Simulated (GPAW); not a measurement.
Consider LiF (Griceite, Fm-3m).

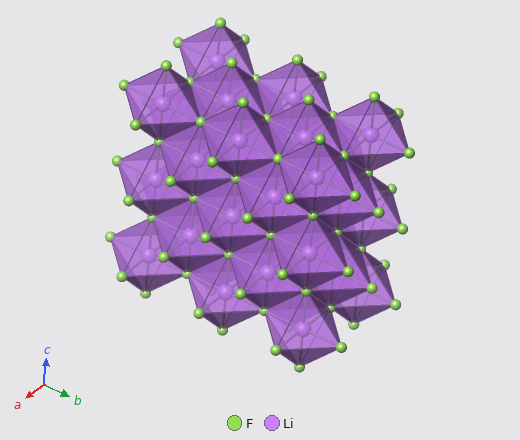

The structure (fluorine green, lithium purple). 1×2×2 conventional cells are drawn. Some periodic images of atoms are drawn too.

```xyz
2
Lattice="0.0000 2.0140 2.0140 2.0140 0.0000 2.0140 2.0140 2.0140 0.0000" Properties=species:S:1:pos:R:3 pbc="T T T"
F     2.0140    2.0140    2.0140
Li    0.0000    0.0000    0.0000
```

Absorber: atom 1, with 6 Li at 2.01 Å (octahedral, site symmetry m-3m). Method: GPAW, PBE, full core hole (charged cell), 16-atom cell with 5.7 Å between holes, 5×5×5 k points, dipole transitions, Gaussian full width 0.9 eV up to 4 eV, rising linearly to 3.5 eV at 25 eV.

Q: Where do the maxima of the F K edge fall?

Main maxima up to 24 eV above the zero (height): 4.3 eV (2.77), 5.6 eV (3.09) and 11.1 eV (1.35). A K edge sees empty p states on the absorber. The total-energy difference plus the lowest empty eigenvalue puts the zero at 697.33 eV. One term is added: -9.97 eV, since the hole is spin-paired here and a spin-polarised one costs that much less in the free atom (computed apart). The photon energy is then 687.36 eV. The functional and the charged cell's background leave an error of a few eV in such absolute values.

The F K spectrum (energy from the lowest empty level; intensity scaled to a mean of 1 over the first 20 eV):

| E (eV) | intensity |
| --- | --- |
| -2.0 | 0.00 |
| -0.5 | 0.00 |
| 1.0 | 0.18 |
| 2.5 | 1.89 |
| 4.0 | 2.71 |
| 5.5 | 3.08 |
| 7.0 | 1.83 |
| 8.5 | 0.88 |
| 10.0 | 0.83 |
| 11.5 | 1.22 |
| 13.0 | 0.32 |
| 14.5 | 0.19 |
| 16.0 | 0.17 |
| 17.5 | 0.15 |
| 19.0 | 0.20 |
| 20.5 | 0.40 |
| 22.0 | 0.68 |
| 23.5 | 0.92 |
| 25.0 | 1.42 |
| 26.5 | 2.10 |
| 28.0 | 2.14 |
| 29.5 | 1.40 |

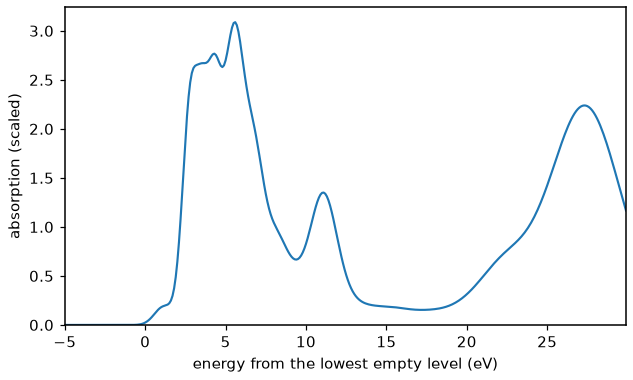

The F K edge.

The holes are only 5.7 Å apart, so the shape is probably not converged with cell size; no larger cell was run here. The mesh is coarse (0.27 Å⁻¹ between points), so small maxima may be mesh ripples. Lifetime broadening is put in by hand, and intensities beyond about 20 eV depend on it and on the partial waves. The structure is a published determination, not relaxed.

Wall times of the underlying runs (GPAW, PBE, LiF, cutoff 500 eV), all on 1 thread of Intel Xeon 6975P-C (Granite Rapids), shared host:

| run | atoms | k-mesh | spectrum's k-mesh | empty bands | core hole | wall time |
| --- | --- | --- | --- | --- | --- | --- |
| SCF | 2 | 11×11×11 | – | – | – | 3.9 s |
| core-level spectrum | 16 | 4×4×4 | 5×5×5 | 81 | FCH | 81 s |

[Banner, clock and machine lines of the logs are left out without a mark of their own.]

[Logs are printed without paths, hosts, clocks, repeated set-up lines and the standing remarks that a program may print on its own settings, such as how far it seeks lower states.]

[Hosts, paths, dates, database ids (printed as entryN), source tags and the programs' standing remarks are cut or masked in the printed files.]

[Lists of maxima count a maximum above −3 eV only where it reaches 4 % of the highest in the window and stands out from its surroundings by 2 % of it (1.5 % where it reaches 55 %); shoulders and weaker maxima are passed over, and of the rest the first, up to two pre-edge ones and the few strongest are named.]
